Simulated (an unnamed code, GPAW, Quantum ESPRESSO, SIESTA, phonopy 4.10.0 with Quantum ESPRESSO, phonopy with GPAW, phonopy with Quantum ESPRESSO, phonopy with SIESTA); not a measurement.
# WS2 (Tungstenite): frozen phonons in the unit cell

Wanted: relaxed cell and Γ modes of WS2 (Tungstenite), from more than one program.

Calculated with Quantum ESPRESSO 7.5; DFT LDA, scalar-relativistic, plane waves, JTH PAW pseudopotentials (first level).

The database entry behind the starting cell differs from later determinations by our own check (an axis about 1.4 % long against later determinations), so it need not match the best structure at ambient conditions.

## Step 1: Set-up

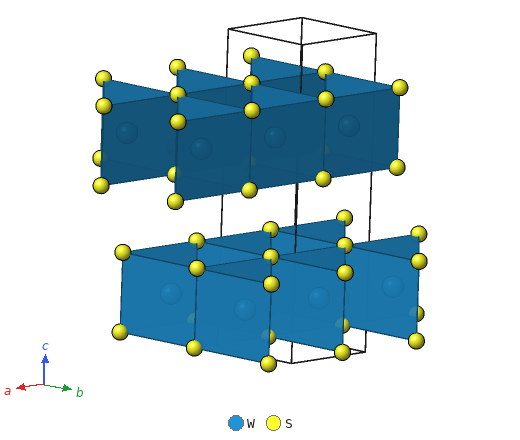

Start, viewed from a free direction; tungsten blue, sulfur yellow. 3×2×1 cells are drawn. Some periodic images of atoms are drawn too.

Coordinates:

```cif
data_structure
_symmetry_space_group_name_H-M 'P 1'
_symmetry_Int_Tables_number 1
_cell_length_a 3.1800
_cell_length_b 3.1800
_cell_length_c 12.5000
_cell_angle_alpha 90.000
_cell_angle_beta 90.000
_cell_angle_gamma 120.000
_cell_volume 109.47
loop_
_atom_site_label
_atom_site_type_symbol
_atom_site_fract_x
_atom_site_fract_y
_atom_site_fract_z
_atom_site_occupancy
W1 W 0.33333 0.66667 0.25000 1
W2 W 0.66667 0.33333 0.75000 1
S3 S 0.33333 0.66667 0.62500 1
S4 S 0.66667 0.33333 0.12500 1
S5 S 0.33333 0.66667 0.87500 1
S6 S 0.66667 0.33333 0.37500 1
```

## Step 2: A first look

A cheap run with smearing and empty bands tells whether the crystal has a gap, which sets the smearing width and the k meshes later on.

This step: DFT LDA, scalar-relativistic, plane waves, PAW; PAW set soft_1 (unnamed code).

Contents of input.yaml:

```yaml
crystal:
  lattice:
    - [3.18, 0.0, 0.0]
    - [-1.59, 2.753960784, 0.0]
    - [0.0, 0.0, 12.5]
  atoms:
    - { symbol: W, position: [0.3333333333, 0.6666666667, 0.25] }
    - { symbol: W, position: [0.6666666667, 0.3333333333, 0.75] }
    - { symbol: S, position: [0.3333333333, 0.6666666667, 0.625] }
    - { symbol: S, position: [0.6666666667, 0.3333333333, 0.125] }
    - { symbol: S, position: [0.3333333333, 0.6666666667, 0.875] }
    - { symbol: S, position: [0.6666666667, 0.3333333333, 0.375] }
kpoints:
  mp_grid: { grid: [6, 6, 2] }
hamiltonian:
  xc: lda
  pseudopotentials: { kind: paw, paw: { folder: soft_1 }, xc_functional: pbe }
scf:
  occupations: { method: gaussian, width: 0.1 }
output:
  forces: true
  stress: true
  eigenvalues: true
```

Command:

```
> dft run input.yaml --threads 4 --pin off --max-ram 9216MiB --backend cpu --events-out ev --progress --plain --runs-dir out
```

Numbers of over 12 decimals in the logs are rounded to 6 here.

Log:

```text
Engine: dft, aarch64-unknown-linux-gnu
Pseudopotentials: kind: paw
Pseudopotential: W, paw, valence charge 14, recommended cutoff 420 eV (normal), soft_1/W.paw
Pseudopotential: S, paw, valence charge 6, recommended cutoff 420 eV (normal), soft_1/S.paw
Functional definition: SPW92
  exchange = slater_x
  correlation = pw_c
Crystal: 6 atoms, lattice volume = 109.470 Å³
Basis set: ecut = 420 eV, 2129 PW (Γ)
Bands: 32, of which v1, the nominal top of the filled ones, is band 26 counted from 1 (25 counted from 0)
Symmetry: 24 space group operations
Space group: P63/mmc (ITA 194), of the structure as read, at distance tolerance 4.8e-5 Å
k-points: 14 of 72
Non-local potential: W, projectors of the file, l = 0: 3, l = 1: 2, l = 2: 2, l = 3: 1
Non-local potential: S, projectors of the file, l = 0: 2, l = 1: 2, l = 2: 1
PAW form: soft (Blöchl's): semilocal exchange-correlation on the pseudo side does not see the compensation charge
[...]
atom   1  W     -0.00000000     0.00000000     0.00000000
  atom   2  W      0.00000000    -0.00000000    -0.00000000
  atom   3  S     -0.00000000     0.00000000     0.34981371
  atom   4  S     -0.00000000    -0.00000000     0.34981371
  atom   5  S     -0.00000000     0.00000000    -0.34981371
  atom   6  S      0.00000000    -0.00000000    -0.34981371
  max |Σ_I F_I| component: 1.85e-17 eV/Å
--- Stress (GPa, compression-positive) ---
       -6.231266       0.000000      -0.000000
        0.000000      -6.231266      -0.000000
       -0.000000      -0.000000      -4.312226
  P = ⅓ Tr σ = -5.5916 GPa (-55.916 kbar)
--- Band table (eV; the first three rows and the last of 14) ---
  k-point 0: bands = [... 22 lower, 8.6805, 9.4215, 9.7934, 10.9400, 13.1679, 13.1679, 13.1757, 13.1757, ... 2 higher]
  k-point 1: bands = [... 22 lower, 8.6592, 8.6592, 10.6342, 10.6342, 13.1651, 13.1651, 13.1651, 13.1651, ... 2 higher]
  k-point 2: bands = [... 22 lower, 8.6451, 9.5129, 9.7333, 10.1260, 12.4627, 12.9256, 12.9845, 13.1234, ... 2 higher]
  k-point 13: bands = [... 22 lower, 7.9425, 7.9425, 10.2569, 10.2569, 12.0702, 12.0702, 13.4999, 13.4999, ... 2 higher]
[key lines of the parts left out:]
SCF converged after 9 iterations
Free energy (F): -23744.967226 eV
Fermi energy:    11.416791 eV
```

It took 1 s on 4 threads of Arm Neoverse V1, shared host; peak memory 0.38 GiB.

Numbers from this step:

```yaml
pressure: -5.592 GPa
gap_on_the_k_mesh: 0.9716 eV
volume_per_atom: 18.24 Å³
```

A gap of 0.97 eV opens on this mesh, so the crystal is taken as an insulator; the start stands at -5.6 GPa.

## Step 3: The level's own cell, Quantum ESPRESSO LDA

A level has its own equilibrium cell, which is sought here; levels that aren't relaxed below take the first one's cell. Plane waves with JTH PAW potentials: the basis doesn't move with the atoms and converges with the cutoff.

This step: DFT LDA, scalar-relativistic, plane waves, JTH PAW pseudopotentials (Quantum ESPRESSO 7.5).

Contents of relax.py:

```python
import os
import numpy as np
from ase.io import read, write
from ase.calculators.espresso import Espresso, EspressoProfile
from ase.constraints import FixSymmetry
from ase.optimize import BFGS
from ase.filters import FrechetCellFilter

def calculator(label):
    return Espresso(profile=EspressoProfile(command='mpirun -n 4 pw.x -nk 4', pseudo_dir=os.path.abspath('pseudo')), directory=label,
                    pseudopotentials={'W': 'W.upf', 'S': 'S.upf'}, kpts=(9, 9, 2),
                    input_data=dict(ecutwfc=54.0, ecutrho=270.0, occupations='smearing', smearing='gaussian', degauss=0.002, conv_thr=1e-10,
                                    mixing_beta=0.7, electron_maxstep=200, tprnfor=True, tstress=True))

atoms = read('POSCAR')
atoms.set_constraint(FixSymmetry(atoms, symprec=1e-3))
atoms.calc = calculator('relax')
opt = BFGS(FrechetCellFilter(atoms), trajectory='relax.traj')
if not opt.run(fmax=0.002, steps=80):
    raise RuntimeError('relaxation not converged')
print('cell', atoms.cell.cellpar().round(4), 'volume per atom', round(atoms.get_volume() / len(atoms), 4))
```

Contents of POSCAR:

```
W  S 
 1.0000000000000000
     3.1800000000000002    0.0000000000000000    0.0000000000000000
    -1.5900000000000001    2.7539607840000002    0.0000000000000000
     0.0000000000000000    0.0000000000000000   12.5000000000000000
 W   S  
   2   4
Direct
  0.3333333332999999  0.6666666666999999  0.2500000000000000
  0.6666666667000001  0.3333333333000000  0.7500000000000000
  0.3333333332999999  0.6666666666999999  0.6250000000000000
  0.6666666667000001  0.3333333333000000  0.1250000000000000
  0.3333333332999999  0.6666666666999999  0.8750000000000000
  0.6666666667000001  0.3333333333000000  0.3750000000000000
```

Command:

```
> python relax.py
```

Log:

```text
[banners, grids, parts of the stress and lines that vanish by symmetry left out]
[clock times left out]
Step          Energy          fmax
BFGS:    0   -23655.855231        0.709387
BFGS:    1   -23655.876985        0.590356
BFGS:    2   -23655.904259        0.254678
BFGS:    3   -23655.909715        0.249411
[...]
BFGS:   12   -23655.938724        0.016686
BFGS:   13   -23655.938769        0.000725
cell [  3.1274   3.1274  12.1554  90.      90.     120.    ] volume per atom 17.1604
```

Step by step:

```tsv
step	energy less that of the first step (eV)	largest force (eV/Å)	volume (Å³)
1	0.0000	0.3623	109.47
2	-0.0218	0.1871	108.97
3	-0.0490	0.2424	107.51
4	-0.0545	0.2505	107.17
5	-0.0752	0.0984	105.28
6	-0.0760	0.0331	105.22
7	-0.0762	0.0083	105.22
8	-0.0765	0.0185	105.19
9	-0.0774	0.0628	105.00
10	-0.0792	0.1137	104.49
11	-0.0813	0.1278	103.68
12	-0.0829	0.0798	103.01
13	-0.0835	0.0172	102.90
14	-0.0835	0.0004	102.96
```

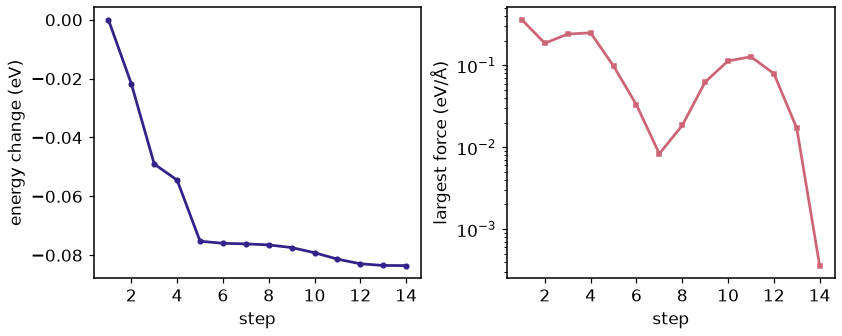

Energy and largest force along the relaxation.

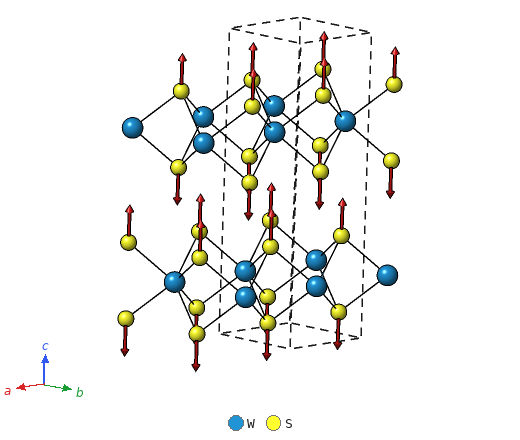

Displacements in the relaxation, exaggerated, measured against the changing cell; the longest in the cell stands for 0.04 Å. 3×2×1 cells are drawn.

```tsv
conventional cell, symmetrised	before	after	change
a (Å)	3.180	3.127	-1.7 %
b (Å)	3.180	3.127	-1.7 %
c (Å)	12.500	12.155	-2.8 %
volume (Å³/atom)	18.24	17.16	-5.9 %
```

The atoms that moved most (Å, as changes of fractional coordinates times the final cell):

```tsv
atom	dx	dy	dz	length
S4	0.000	0.000	-0.042	0.042
S3	0.000	0.000	-0.042	0.042
S6	0.000	0.000	0.042	0.042
S5	0.000	0.000	0.042	0.042
```

The relaxed structure:

```xyz
6
Lattice="3.1274 0.0000 0.0000 -1.5637 2.7085 0.0000 0.0000 0.0000 12.1554" Properties=species:S:1:pos:R:3 pbc="T T T"
W     0.0000    1.8056    3.0388
W     1.5637    0.9028    9.1165
S     0.0000    1.8056    7.5550
S     1.5637    0.9028    1.4773
S     0.0000    1.8056   10.6781
S     1.5637    0.9028    4.6004
```

Worked out from the results:

```
volume per atom : 17.16 Å³
```

The cutoff is raised for this step, since the stress converges more slowly than the forces and a low one would shrink the cell.

## Step 4: Displaced cells, Quantum ESPRESSO LDA (own cell)

At the zone centre all cells move alike, so single atoms of the unit cell are moved, by 0.01 Å along the few directions that symmetry leaves unlike.

Contents of forces.py:

```python
import os
import numpy as np
from ase.io import read, write
from ase.calculators.espresso import Espresso, EspressoProfile
from glob import glob

def calculator(label):
    return Espresso(profile=EspressoProfile(command='mpirun -n 4 pw.x -nk 4', pseudo_dir=os.path.abspath('pseudo')), directory=label,
                    pseudopotentials={'W': 'W.upf', 'S': 'S.upf'}, kpts=(9, 9, 2),
                    input_data=dict(ecutwfc=40.0, ecutrho=200.0, occupations='smearing', smearing='gaussian', degauss=0.002, conv_thr=1e-10,
                                    mixing_beta=0.7, electron_maxstep=200, tprnfor=True, tstress=False))

forces = []
for name in sorted(glob('POSCAR-*')):
    atoms = read(name, format='vasp')
    atoms.calc = calculator(name.replace('POSCAR', 'disp'))
    forces.append(atoms.get_forces())
    print(name, 'energy', round(atoms.get_potential_energy(), 6), 'eV  largest force', round(float(abs(forces[-1]).max()), 5), 'eV/A', flush=True)
np.save('forces.npy', np.array(forces))
```

Contents of POSCAR:

```
W  S 
 1.0000000000000000
     3.1274494907318311    0.0000000000000000    0.0000000000000000
    -1.5637247203659155    2.7084507224602268    0.0000000000000000
     0.0000000000000000    0.0000000000000000   12.1553553000000036
 W   S  
   2   4
Direct
  0.3333333333333334  0.6666666666666667  0.2500000000000000
  0.6666666666666666  0.3333333333333334  0.7500000000000000
  0.3333333333333334  0.6666666666666667  0.6215336000000000
  0.6666666666666666  0.3333333333333334  0.1215336000000000
  0.3333333333333334  0.6666666666666667  0.8784664000000001
  0.6666666666666666  0.3333333333333334  0.3784664000000000
```

Contents of displace.py:

```python
import phonopy
from phonopy.interface.calculator import read_crystal_structure, write_supercells_with_displacements

cell, info = read_crystal_structure('POSCAR', interface_mode='vasp')
ph = phonopy.Phonopy(cell, supercell_matrix=[1, 1, 1], primitive_matrix='P')
ph.generate_displacements(distance=0.01)
write_supercells_with_displacements('vasp', ph.supercell, ph.supercells_with_displacements)
ph.save('phonopy_disp.yaml')
print(len(ph.supercells_with_displacements), 'displaced supercells of', len(ph.supercell), 'atoms')
```

Command:

```
> python displace.py
> python forces.py
```

Log:

```text
POSCAR-001 energy -23655.884637 eV  largest force 0.32691 eV/A
POSCAR-002 energy -23655.885306 eV  largest force 0.19152 eV/A
POSCAR-003 energy -23655.88543 eV  largest force 0.17614 eV/A
```

The largest force components lie between 0.18 and 0.33 eV/Å. The forces are taken at 40 Ry, well under the cutoff of the relaxation, so they carry a larger basis error.

## Step 5: From forces to phonons, Quantum ESPRESSO LDA (own cell)

Forces over shifts give the constants, symmetry fills in the rest, and the drift of the forces is removed so that the acoustic modes vanish at Γ.

Contents of phonons.py:

```python
import numpy as np
import phonopy

ph = phonopy.load('phonopy_disp.yaml', produce_fc=False, is_nac=False)
f = np.load('forces.npy')
ph.forces = f - f.mean(axis=1, keepdims=True)
ph.produce_force_constants()
ph.symmetrize_force_constants()
ph.run_qpoints([[0, 0, 0]])
print('THz', np.round(ph.qpoints.frequencies[0], 3))
ph.set_irreps([0, 0, 0], degeneracy_tolerance=0.05)
ph.show_irreps()
```

Command:

```
> python phonons.py
```

Log:

```text
THz [-0.     0.     0.     0.833  0.833  1.302  8.933  8.933  9.004  9.004
 10.75  10.75  10.75  10.75  12.568 12.687 13.136 13.24 ]

-------------------------------
  Irreducible representations
-------------------------------
q-point: [0. 0. 0.]
Point group: 6/mmm
Point group at q-point: 6/mmm

Original rotation matrices:

     1         2         3         4         5         6
 --------  --------  --------  --------  --------  --------
  1  0  0  -1  0  0   1 -1  0  -1  1  0   0 -1  0   0  1  0
  0  1  0   0 -1  0   1  0  0  -1  0  0   1 -1  0  -1  1  0
  0  0  1   0  0 -1   0  0  1   0  0 -1   0  0  1   0  0 -1

     7         8         9        10        11        12
 --------  --------  --------  --------  --------  --------
 -1  0  0   1  0  0  -1  1  0   1 -1  0   0  1  0   0 -1  0
  0 -1  0   0  1  0  -1  0  0   1  0  0  -1  1  0   1 -1  0
  0  0  1   0  0 -1   0  0  1   0  0 -1   0  0  1   0  0 -1

    13        14        15        16        17        18
 --------  --------  --------  --------  --------  --------
  0 -1  0   0  1  0  -1  0  0   1  0  0  -1  1  0   1 -1  0
 -1  0  0   1  0  0  -1  1  0   1 -1  0   0  1  0   0 -1  0
  0  0 -1   0  0  1   0  0 -1   0  0  1   0  0 -1   0  0  1

    19        20        21        22        23        24
 --------  --------  --------  --------  --------  --------
  0  1  0   0 -1  0   1  0  0  -1  0  0   1 -1  0  -1  1  0
  1  0  0  -1  0  0   1 -1  0  -1  1  0   0 -1  0   0  1  0
  0  0 -1   0  0  1   0  0 -1   0  0  1   0  0 -1   0  0  1

Transformation matrix:

 1.000 -0.000  0.000
 0.000  1.000  0.000
 0.000  0.000  1.000

Rotation matrices after transformation matrix:

     E         i        C6        S3        C3        S6
 --------  --------  --------  --------  --------  --------
  1  0  0  -1  0  0   1 -1  0  -1  1  0   0 -1  0   0  1  0
  0  1  0   0 -1  0   1  0  0  -1  0  0   1 -1  0  -1  1  0
  0  0  1   0  0 -1   0  0  1   0  0 -1   0  0  1   0  0 -1

    C2        sgh       C3        S6        C6        S3
 --------  --------  --------  --------  --------  --------
 -1  0  0   1  0  0  -1  1  0   1 -1  0   0  1  0   0 -1  0
  0 -1  0   0  1  0  -1  0  0   1  0  0  -1  1  0   1 -1  0
  0  0  1   0  0 -1   0  0  1   0  0 -1   0  0  1   0  0 -1

   C2''       sgv       C2'       sgd      C2''       sgv
 --------  --------  --------  --------  --------  --------
  0 -1  0   0  1  0  -1  0  0   1  0  0  -1  1  0   1 -1  0
 -1  0  0   1  0  0  -1  1  0   1 -1  0   0  1  0   0 -1  0
  0  0 -1   0  0  1   0  0 -1   0  0  1   0  0 -1   0  0  1

    C2'       sgd      C2''       sgv       C2'       sgd
 --------  --------  --------  --------  --------  --------
  0  1  0   0 -1  0   1  0  0  -1  0  0   1 -1  0  -1  1  0
  1  0  0  -1  0  0   1 -1  0  -1  1  0   0 -1  0   0  1  0
  0  0 -1   0  0  1   0  0 -1   0  0  1   0  0 -1   0  0  1

Character table:

  1 (  -0.000): Not found. Try adjusting tolerance value in IRREPS.
    ( 3,   0.0) ( 3, 180.0) ( 2,   0.0) ( 2, 180.0) ( 0,   0.0) ( 0,   0.0)
    ( 1, 180.0) ( 1,   0.0) ( 0,   0.0) ( 0,   0.0) ( 2,   0.0) ( 2, 180.0)
    ( 1, 180.0) ( 1,   0.0) ( 1, 180.0) ( 1,   0.0) ( 1, 180.0) ( 1,   0.0)
    ( 1, 180.0) ( 1,   0.0) ( 1, 180.0) ( 1,   0.0) ( 1, 180.0) ( 1,   0.0)

  4 (   0.833): E2g
    ( 2,   0.0) ( 2,   0.0) ( 1, 180.0) ( 1, 180.0) ( 1, 180.0) ( 1, 180.0)
    ( 2,   0.0) ( 2,   0.0) ( 1, 180.0) ( 1, 180.0) ( 1, 180.0) ( 1, 180.0)
    ( 0,   0.0) ( 0,   0.0) ( 0,   0.0) ( 0,   0.0) ( 0,   0.0) ( 0,   0.0)
    ( 0,   0.0) ( 0,   0.0) ( 0,   0.0) ( 0,   0.0) ( 0,   0.0) ( 0,   0.0)

  6 (   1.302): B1g
    ( 1,   0.0) ( 1,   0.0) ( 1, 180.0) ( 1, 180.0) ( 1,   0.0) ( 1,   0.0)
    ( 1, 180.0) ( 1, 180.0) ( 1,   0.0) ( 1,   0.0) ( 1, 180.0) ( 1, 180.0)
    ( 1, 180.0) ( 1, 180.0) ( 1,   0.0) ( 1,   0.0) ( 1, 180.0) ( 1, 180.0)
    ( 1,   0.0) ( 1,   0.0) ( 1, 180.0) ( 1, 180.0) ( 1,   0.0) ( 1,   0.0)

  7 (   8.933): E2u
    ( 2,   0.0) ( 2, 180.0) ( 1, 180.0) ( 1,   0.0) ( 1, 180.0) ( 1,   0.0)
    ( 2,   0.0) ( 2, 180.0) ( 1, 180.0) ( 1,   0.0) ( 1, 180.0) ( 1,   0.0)
    ( 0,   0.0) ( 0,   0.0) ( 0,   0.0) ( 0,   0.0) ( 0,   0.0) ( 0,   0.0)
    ( 0,   0.0) ( 0,   0.0) ( 0,   0.0) ( 0,   0.0) ( 0,   0.0) ( 0,   0.0)

  9 (   9.004): E1g
[...]
11 (  10.750): Not found. Try adjusting tolerance value in IRREPS.
[...]
15 (  12.568): B2u
[...]
16 (  12.687): A1g
[...]
17 (  13.136): A2u
    ( 1,   0.0) ( 1, 180.0) ( 1,   0.0) ( 1, 180.0) ( 1,   0.0) ( 1, 180.0)
    ( 1,   0.0) ( 1, 180.0) ( 1,   0.0) ( 1, 180.0) ( 1,   0.0) ( 1, 180.0)
    ( 1, 180.0) ( 1,   0.0) ( 1, 180.0) ( 1,   0.0) ( 1, 180.0) ( 1,   0.0)
    ( 1, 180.0) ( 1,   0.0) ( 1, 180.0) ( 1,   0.0) ( 1, 180.0) ( 1,   0.0)

 18 (  13.240): B1g
    ( 1,   0.0) ( 1,   0.0) ( 1, 180.0) ( 1, 180.0) ( 1,   0.0) ( 1,   0.0)
    ( 1, 180.0) ( 1, 180.0) ( 1,   0.0) ( 1,   0.0) ( 1, 180.0) ( 1, 180.0)
    ( 1, 180.0) ( 1, 180.0) ( 1,   0.0) ( 1,   0.0) ( 1, 180.0) ( 1, 180.0)
    ( 1,   0.0) ( 1,   0.0) ( 1, 180.0) ( 1, 180.0) ( 1,   0.0) ( 1,   0.0)
```

Numbers from this step:

* highest optical zone-centre mode (no LO-TO term): 441.6 cm⁻¹
* lowest optical zone-centre mode: 27.79 cm⁻¹

No LO-TO term; unit eigenvectors of the mass-weighted matrix. The modes at Γ (shares of kinetic energy by element, %):

```tsv
mode	frequency (cm⁻¹)	W %	S %
1	0.0	74	26
2	0.0	74	26
3	0.0	74	26
4	27.8	74	26
5	27.8	74	26
6	43.4	75	25
7	298.0	0	100
8	298.0	0	100
9	300.4	0	100
10	300.4	0	100
11	358.6	26	74
12	358.6	26	74
13	358.6	26	74
14	358.6	26	74
15	419.2	0	100
16	423.2	0	100
17	438.2	26	74
18	441.6	25	75
```

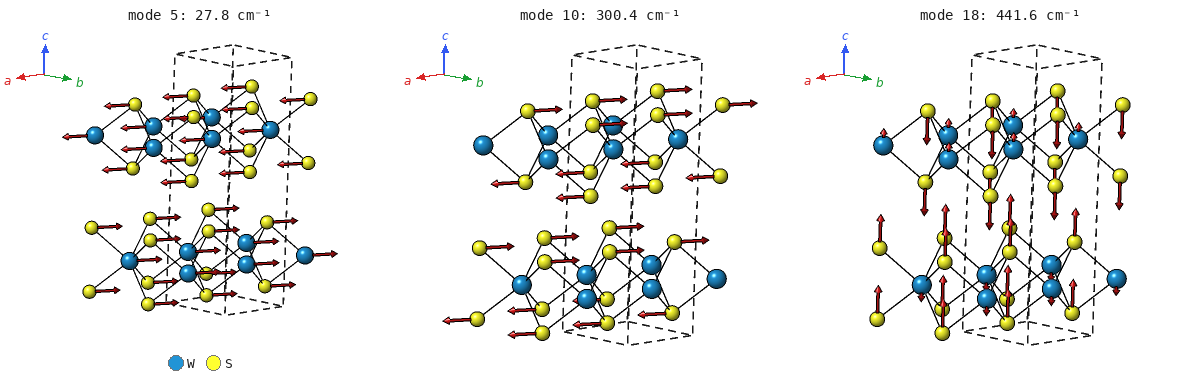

Displacement patterns of modes 5, 10 and 18 at Γ; arrows are exaggerated. 3×2×1 cells are drawn.

The lowest optical mode at Γ lies at 28 cm⁻¹.

(Part 1 of 3 ends here.)

[Host names and launcher messages were left out of these logs when they were recorded.]

[Logs are printed without paths, hosts, clocks, repeated set-up lines and the standing remarks that a program may print on its own settings, such as how far it seeks lower states.]

[Hosts, paths, dates, database ids (printed as entryN), source tags and the programs' standing remarks are cut or masked in the printed files.]
